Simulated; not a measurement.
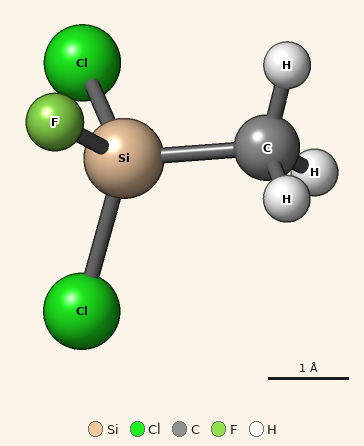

**Figure 1.** The input geometry (ball-and-stick view, seen at a tilt). Bond lengths as drawn: Cl–Si 2.03 Å, C–H 1.09 Å, C–Si 1.84 Å and F–Si 1.59 Å.

# CH₃Cl₂FSi: single-point calculation

- system: CH₃Cl₂FSi
- method: RKS B3LYP-D4/def2-TZVPP

The geometry comes from this level: PBE0-D4/def2-TZVP.

Input
```yaml
crystal:
  periodic: [false, false, false]
  atoms:
    - {symbol: Si, position_ang: [-1.108897, 1.121201, -0.363177]}
    - {symbol: Cl, position_ang: [-0.858206, -0.730785, -1.166010]}
    - {symbol: Cl, position_ang: [-3.098633, 1.492953, -0.166703]}
    - {symbol: C, position_ang: [-0.278111, 2.411124, -1.371447]}
    - {symbol: F, position_ang: [-0.493916, 1.084916, 1.097708]}
    - {symbol: H, position_ang: [0.789812, 2.195598, -1.447558]}
    - {symbol: H, position_ang: [-0.702403, 2.438463, -2.376545]}
    - {symbol: H, position_ang: [-0.409216, 3.391596, -0.908652]}
basis:
  gaussian: {orbitals: def2-TZVPP}
hamiltonian: {xc: {name: B3LYP}, dispersion: d4}
```

Machine: 4 CPU threads, shared host.

Launched with:
```bash
dft run in.yaml --threads 4 --pin off --events-out ev --progress --plain --max-ram 66560MiB --backend cpu
```

The program's output
```
Functional definition: B3LYP
  name "B3LYP"
  cite "Stephens, Devlin, Chabalowski & Frisch, J. Phys. Chem. 98, 11623 (1994) doi:10.1021/j100096a001"
  cite "Becke, Phys. Rev. A 38, 3098 (1988) doi:10.1103/PhysRevA.38.3098"
  cite "Lee, Yang & Parr, Phys. Rev. B 37, 785 (1988) doi:10.1103/PhysRevB.37.785"
  cite "Vosko, Wilk & Nusair, Can. J. Phys. 58, 1200 (1980) doi:10.1139/p80-159"
  parameter a0 = 0.2
  parameter ax = 0.72
  parameter ac = 0.81
  exchange = (1 - a0 - ax)*slater_x + ax*b88_x + a0*exact_x
  correlation = (1 - ac)*vwn_rpa_c + ac*lyp_c
1430 factors; their error is unknown
mean field evaluation 1: about -36727.7380 eV, gradient 6.2e1 eV
mean field evaluation 2: about -36722.9831 eV, gradient 7.7e1 eV
mean field evaluation 4: about -36735.0712 eV, gradient 3.8e0 eV
mean field evaluation 8: about -36735.0968 eV, gradient 6.6e-2 eV
mean field evaluation 16: about -36735.1576 eV, gradient 1.2e-5 eV
mean field -36735.15763506 eV, -1349.9921431045 hartree, gradient 1.2e-5 eV, S^2 0.000000; 0 other end points of the search recorded, 0 dependent functions left out
reference -36735.15790540 eV, -1349.9921530391 hartree; 33, 33 occupied and 197, 197 virtual orbitals, 1430 factors
Total energy: -36735.53982397 eV, -1350.0061882876 hartree
```

Key numbers

- outcome: converged
- total energy: −36735.5398 eV
- mean-field energy: −36735.1579 eV
- dispersion energy: −0.3819 eV
- SCF solution under orbital rotations: stable
- wall time: 2.1 s (CPU time 7.4 s)
- peak memory: 0.66 GiB

Hardware: 4 threads of AMD EPYC 7R13. The machine was shared with other jobs. The program was a development build.
